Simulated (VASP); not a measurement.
# How the atoms of TiBrO vibrate

TiBrO (space group Pmmn, No. 59); a = 3.296 Å, b = 3.947 Å and c = 7.727 Å. Drawn are three of the zone-centre modes. The arrows give direction and relative size of each atom's displacement. Modes computed with LDA in VASP (10 × 10 × 4 k-points), at the computed lattice constants.

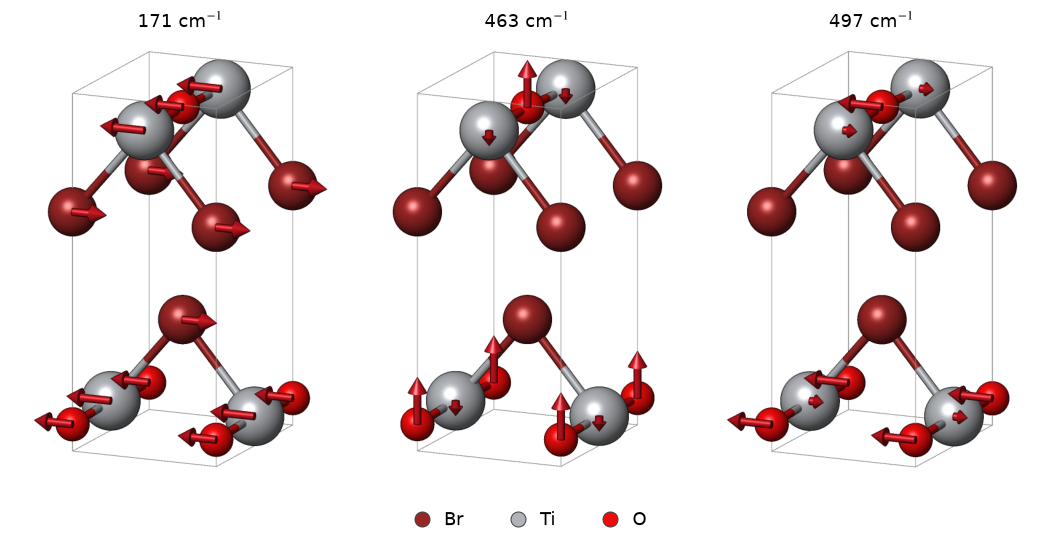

The mode at 171 cm⁻¹: Ti has 45 % of the kinetic energy. The mode at 463 cm⁻¹: only Ti and O atoms move. The mode at 497 cm⁻¹: the Br atoms stay at rest and the Ti atoms and the O atoms move.

Run time: 13 min on 8 MPI ranks of AMD EPYC 7R43 (Zen 3), shared host (VASP, finite displacements, LDA, TiBrO, 6 atoms, k-mesh 10×10×4, cutoff 520 eV).
